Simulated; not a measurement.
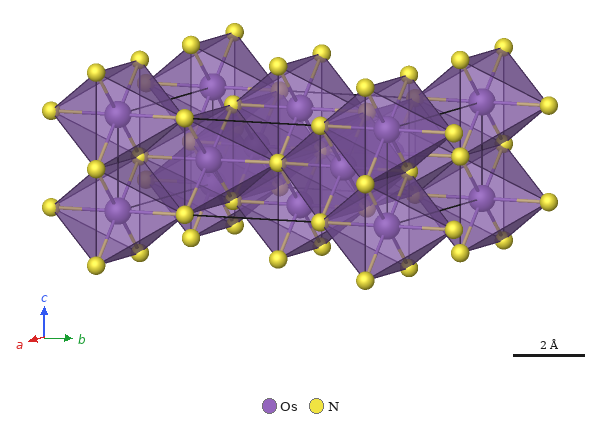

Fig. 1: The input geometry (polyhedral view of the cell 2 times as large as that of the calculation, set on its symmetry axes, seen slightly off an axis; polyhedra are completed across the faces of the cell). An atom can appear more than once, as a periodic image.

## Single-point calculation, with input and output: Os$_{3}$N$_{4}$

- system: Os$_{3}$N$_{4}$ (Cmmm, 7 atoms in the cell)
- method: DFT, LDA, plane waves, PAW, no spin polarisation

The structure was made by a generator, so it may or may not be a known phase. Figures and captions count atoms from 1; the log counts them from 0 in places.

**Input file**
```yaml
crystal:
  lattice:
    - [3.3468339476, -4.1573744696, 0.0]
    - [3.3468339476, 4.1573744696, 0.0]
    - [0.0, 0.0, 2.7550531598]
  atoms:
    - { symbol: Os, position: [0.5, 0.0, 0.5] }
    - { symbol: Os, position: [0.0, 0.5, 0.5] }
    - { symbol: Os, position: [0.0, 0.0, 0.0] }
    - { symbol: "N", position: [0.230173627, 0.230173627, 0.5] }
    - { symbol: "N", position: [0.769826373, 0.769826373, 0.5] }
    - { symbol: "N", position: [0.751813255, 0.248186745, 0.0] }
    - { symbol: "N", position: [0.248186745, 0.751813255, 0.0] }
  symmetry: { detect: false }
kpoints:
  mp_grid: { grid: [8, 8, 14] }
hamiltonian:
  xc: lda
scf:
  occupations: { method: gaussian, width: 0.1 }
output:
  forces: true
  eigenvalues: true
  stress: true
```

Run as:
```bash
dft run input.yaml --threads 1 --pin off --max-ram 2560MiB --backend cpu --events-out ev --progress --plain --runs-dir out
```

**The program's output**
```
Engine: dft, x86_64-unknown-linux-gnu
Pseudopotentials: kind: paw
Pseudopotential: Os, paw, valence charge 16, recommended cutoff 420 eV (normal), Os.paw
Pseudopotential: N, paw, valence charge 5, recommended cutoff 420 eV (normal), N.paw
Functional definition: SPW92
  exchange = slater_x
  correlation = pw_c
Crystal: 7 atoms, lattice volume = 76.668 Å³
Basis set: ecut = 420 eV, 1495 PW (Γ)
Bands: 41, of which v1, the nominal top of the filled ones, is band 34 counted from 1 (33 counted from 0)
Symmetry: 1 space group operations
k-points: 452 of 896 (time reversal used)
Non-local potential: Os, projectors of the file, l = 0: 3, l = 1: 2, l = 2: 2, l = 3: 1
Non-local potential: N, projectors of the file, l = 0: 2, l = 1: 2, l = 2: 1
PAW form: soft (Blöchl's): semilocal exchange-correlation on the pseudo side does not see the compensation charge
PAW frozen core: Os, regenerated for the run's functional, and the local potential with it (the file was generated under x = pbe(κ = 0.804, μ = 0.2195149727645171), c = pbe(β = 0.06672455060314922))
PAW frozen core: N, regenerated for the run's functional, and the local potential with it (the file was generated under x = pbe(κ = 0.804, μ = 0.2195149727645171), c = pbe(β = 0.06672455060314922))
PAW one-centre angular grid: Os, 590 points (default); XC on 64 Gauss nodes
PAW one-centre angular grid: N, 110 points (default); XC on 64 Gauss nodes
Initial density: superposition of atomic densities (neutral atoms: chi_scale 0, normalization atom), corrected by the library's trained network
Initial wavefunctions: pseudopotential atomic-orbital guess
Functional: x = slater, c = lda
SCF iter   1: F=—  HF=-34844.127464 eV  |F-HF|=—  |Δ(HF+E_count)|=         —  Δρ=1.74e-2  dr2=2.31e-1  ethr=1.77e-3  ⟨swp⟩=6.7  Hψ=73105  notcnv=0
preconditioner: auto → LDOS  [metal: Δε(μ)=0.002 eV  Ē_g=8.309 eV  σ=0.100 eV  W_gap=0.01  n_scr=26 (ndim 8)  ℏωp=28.1 eV  f_vac=0.056  D(μ)=8.05/eV (n_scr^D=102)  β→1.0]
SCF iter   2: F=—  HF=-34844.100042 eV  |F-HF|=—  |Δ(HF+E_count)|=   2.74e-2  Δρ=9.59e-3  dr2=5.38e-2  ethr=3.40e-4  ⟨swp⟩=2.9  Hψ=38649  notcnv=0  defer=455
SCF iter   3: F=—  HF=-34844.087060 eV  |F-HF|=—  |Δ(HF+E_count)|=   1.30e-2  Δρ=3.42e-3  dr2=8.37e-3  ethr=7.91e-5  ⟨swp⟩=2.1  Hψ=26971  notcnv=0  defer=455
SCF iter   4: F=—  HF=-34844.085392 eV  |F-HF|=—  |Δ(HF+E_count)|=   1.67e-3  Δρ=1.16e-3  dr2=1.28e-3  ethr=1.23e-5  ⟨swp⟩=2.4  Hψ=26476  notcnv=0  defer=455
SCF iter   5: F=—  HF=-34844.085170 eV  |F-HF|=—  |Δ(HF+E_count)|=   2.22e-4  Δρ=2.48e-4  dr2=5.52e-5  ethr=1.88e-6  ⟨swp⟩=2.4  Hψ=25531  notcnv=0  defer=455
SCF iter   6: F=—  HF=-34844.085172 eV  |F-HF|=—  |Δ(HF+E_count)|=   1.67e-6  Δρ=9.74e-5  dr2=1.09e-5  ethr=8.12e-8  ⟨swp⟩=2.2  Hψ=27118  notcnv=0  defer=341
SCF iter   7: F=—  HF=-34844.085171 eV  |F-HF|=—  |Δ(HF+E_count)|=   9.89e-7  Δρ=4.18e-5  dr2=2.65e-6  ethr=1.60e-8  ⟨swp⟩=1.3  Hψ=18458  notcnv=0  defer=330
SCF iter   8: F=—  HF=-34844.085171 eV  |F-HF|=—  |Δ(HF+E_count)|=   2.04e-7  Δρ=1.37e-5  dr2=2.38e-7  ethr=3.90e-9  ⟨swp⟩=1.1  Hψ=18206  notcnv=0  defer=329
SCF iter   9: F=-34844.085171 eV  HF=-34844.085171 eV  |F-HF|=1.03e-8  |Δ(HF+E_count)|=   9.94e-9  Δρ=3.24e-6  dr2=1.20e-8  ethr=1.47e-10  ⟨swp⟩=9.0  Hψ=70323  notcnv=0
SCF 1 converged in 9 iterations: F = -34844.085171 eV  dr2 = 1.20e-8
  greatest PAW one-centre occupation: 1.000 electrons in one spin orbital (limit 2), on the Os atom at site 2 (counted from 0), in its partial waves of l = 0
```

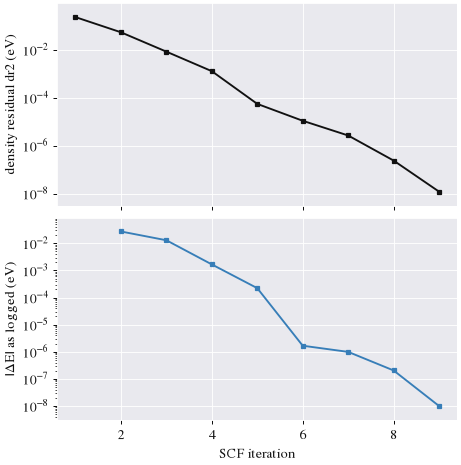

Fig. 2: Convergence of the self-consistent field: density residual dr2 and size of the energy change against the SCF iteration. The residual falls at every step.

```
SCF converged after 9 iterations
Free energy (F): -34844.085171 eV
Harris-Foulkes:  -34844.085171 eV  (|F-HF|=1.03e-8)
Internal energy: -34844.044325 eV  (E = F + TS)
E sigma→0 (E₀):  -34844.064748 eV
Entropy (-TS):   -0.040845 eV (-5.835 meV/atom)
Fermi energy:    17.114401 eV
--- Per-component energies (eV) ---
  E_band       = -480.388545
  E_kinetic    = 2202.866668
  E_local      = -4812.839512  (includes V_loc(G=0)·N_el)
  E_nonlocal   = 201.900085
  E_hartree    = 1899.829474
  E_xc         = -1026.886427
  E_vxc        = -1147.502505  (∫ρ·V_xc dr)
  E_paw        = -26712.866189  (= ΣΔE_a)
  E_vpaw       = -724.474992  (= ΣTr[D̂ρ^β])
  E_aug_tail   = 0.000112  (compensation charges beyond the density's cutoff)
  E_ewald      = -6597.456915
  E_core_change = 1.408378  (= ΣΔE_core)
  E_smearing   = -0.040845  (= −TS)
  E_closure    = 0.000000  (closes the sum)
  Σ components = -34844.085171   (vs F -34844.085171, Δ=0.00e0)
--- Forces (eV/Å), atoms counted from 1 ---
  atom   1  Os     0.00000003    -0.00000005    -0.00000001
  atom   2  Os    -0.00000015    -0.00000001     0.00000000
  atom   3  Os     0.00000011     0.00000032    -0.00000001
  atom   4  N     -0.50471624     0.00000013    -0.00000002
  atom   5  N      0.50471615    -0.00000016     0.00000005
  atom   6  N      0.00000019    -0.39775730     0.00000006
  atom   7  N     -0.00000007     0.39775715    -0.00000006
  max |Σ_I F_I| component: 7.57e-8 eV/Å
--- Stress (GPa, compression-positive) ---
      -14.934148      -0.000000      -0.000000
       -0.000000     -15.203356       0.000000
       -0.000000       0.000000     -15.301398
  P = ⅓ Tr σ = -15.1463 GPa (-151.463 kbar)
--- Band table (eV; the first three rows and the last of 452) ---
  k-point 0: bands = ["-70.1629", "-70.0180", "-70.0173", "-29.7573", "-29.7153", "-29.4269", "-29.4021", "-29.3803", "-29.3236", "-29.3218", "-29.1368", "-29.1365", "-0.6647", "1.0624", "2.0893", "2.6271", "7.1160", "8.3879", "9.4346", "10.5581", "11.3211", "11.5529", "11.5825", "11.7010", "12.8797", "13.9583", "14.4480", "14.8819", "14.9143", "14.9950", "15.1455", "15.4847", "16.0060", "16.0589", "17.0979", "17.5065", "17.6632", "18.0739", "18.2997", "21.6013", "21.7393"]
  k-point 1: bands = ["-70.1615", "-70.0167", "-70.0160", "-29.7503", "-29.7086", "-29.4251", "-29.4067", "-29.3998", "-29.3244", "-29.3219", "-29.1625", "-29.1615", "-0.5731", "1.1281", "2.0682", "2.6006", "7.2514", "8.5051", "9.5080", "10.6257", "11.1516", "11.3855", "11.6675", "11.7837", "12.4843", "14.0210", "14.2471", "14.6311", "14.8088", "14.8280", "15.0601", "15.7193", "16.0033", "16.6442", "17.0270", "17.4596", "17.5884", "18.0331", "18.5087", "21.5850", "21.6208"]
  k-point 2: bands = ["-70.1575", "-70.0131", "-70.0123", "-29.7300", "-29.6895", "-29.4801", "-29.4206", "-29.3936", "-29.3268", "-29.3224", "-29.2341", "-29.2313", "-0.3072", "1.3149", "2.0084", "2.5237", "7.6325", "8.8377", "9.7241", "10.7693", "10.8336", "11.0218", "11.6662", "11.7511", "11.8814", "13.5977", "14.1987", "14.2850", "14.3468", "14.6426", "15.2606", "15.9984", "16.0487", "16.9430", "17.3447", "17.3718", "17.9056", "17.9298", "18.8789", "20.9899", "21.4114"]
  k-point 451: bands = ["-70.1343", "-69.9924", "-69.9908", "-29.9359", "-29.7228", "-29.6804", "-29.5001", "-29.4870", "-29.4191", "-29.3852", "-29.3174", "-29.3150", "1.0466", "1.2374", "2.7627", "3.1650", "7.2653", "8.3711", "8.6120", "9.7904", "11.2179", "11.2230", "11.2709", "11.3653", "12.1737", "13.4137", "13.9493", "13.9634", "14.3700", "14.5065", "16.2493", "16.7102", "16.8595", "17.0163", "17.0508", "18.2273", "18.9135", "19.0112", "19.4222", "22.0475", "22.5650"]
```

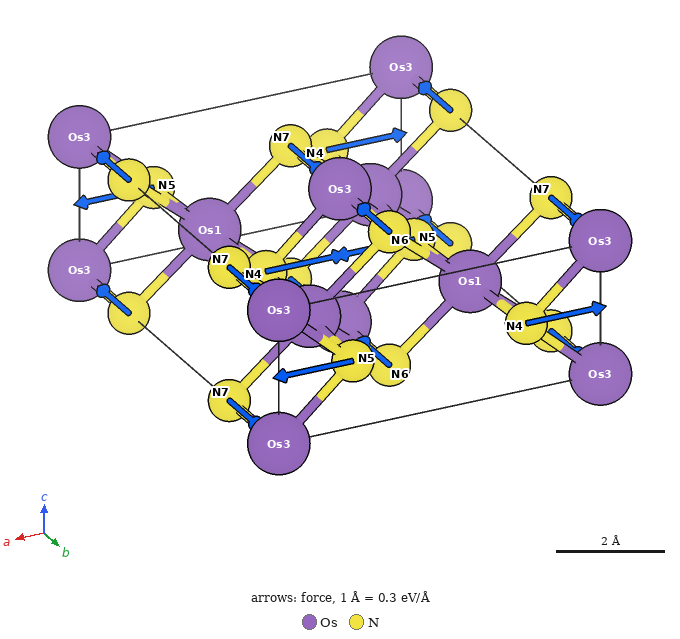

Fig. 3: Forces on the atoms as blue arrows (ball-and-stick view of the cell 2 times as large as that of the calculation, set on its symmetry axes, seen at an oblique angle; atoms are numbered from 1 in the order of the input). The largest act on N4, N5 (0.50 eV/Å); N6, N7 (0.40 eV/Å). The geometry is not a stationary point of this energy.

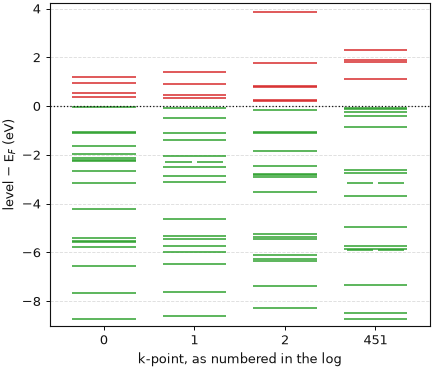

Fig. 4: Kohn–Sham levels near the Fermi level (dotted) at the few k-points that the log prints; levels within 0.02 eV of each other stand side by side. The system is metallic on the full mesh.

**Summary**

| quantity | value |
| --- | --- |
| outcome | converged |
| space group (tolerance 0.01 Å) | Cmmm (65) |
| electrons treated | 68 |
| free energy | −34844.0852 eV |
| Fermi energy | 17.114 eV |
| gap on the k-point mesh | none (metallic) |
| pressure | −15.15 GPa |
| largest force (length of the vector) | 0.505 eV/Å |
| hardware | 1 thread of AMD EPYC (Zen 3), 24 GiB of memory available, shared host |
| wall time | 99 s |
| peak memory | 1.2 GiB |

Settings chosen away from the usual ones: crystal.symmetry set to {"detect": false}; hamiltonian.xc set to lda (from pbe); basis.ecutwfc removed. Spin–orbit coupling is left out, which matters for Os. The cell is under a tension of 15.1 GPa at this level, so it is not at its equilibrium volume.
